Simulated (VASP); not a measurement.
Consider N.

```cif
data_structure
_symmetry_space_group_name_H-M 'P 1'
_symmetry_Int_Tables_number 1
_cell_length_a 4.1672
_cell_length_b 4.1672
_cell_length_c 7.0060
_cell_angle_alpha 90.000
_cell_angle_beta 90.000
_cell_angle_gamma 120.000
_cell_volume 105.37
loop_
_atom_site_label
_atom_site_type_symbol
_atom_site_fract_x
_atom_site_fract_y
_atom_site_fract_z
_atom_site_occupancy
N1 N 0.66667 0.33333 0.67107 1
N2 N 0.66667 0.33333 0.82893 1
N3 N 0.33333 0.66667 0.17107 1
N4 N 0.33333 0.66667 0.32893 1
```

Space group P6₃/mmc; a structure from a database of computed crystals, not necessarily the ambient phase.

Level of theory: VASP Kohn-Sham DFT of a periodic cell, PBE, VASP PAW PBE potentials, gw, light (VASP).

Question: What will maps of the valence pseudo-density and electron localisation function show?

Answer: N–N (1.11 Å): ρ is about 4.6 e/Å³ halfway; the ELF peaks at about 0.90 between the atoms (inside overlapping PAW spheres, so only a guide); a short, multiple covalent bond.

Question: Does the calculation give a band gap?

Answer: It is gapped, with a Kohn–Sham gap of 7.1 eV on the k-point mesh, an upper bound to the gap of this method.

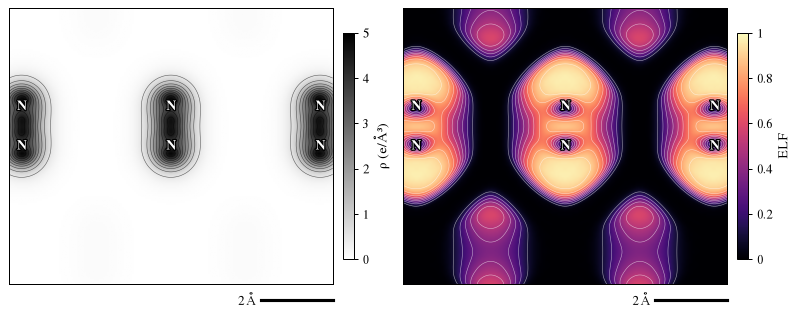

Computed valence pseudo-density and electron localisation function on the (100) plane of the conventional cell, in this order. 

In a PAW calculation such maps are meaningful between the atoms, not at the nuclei.

Cost: the PBE single point behind this (4 atoms in its input) needed 18 s of wall time on one MPI rank of Intel Xeon 6975P-C (Granite Rapids). The command was `mpirun -np 1 vasp_std > vasp.out`. The host was shared with other jobs.
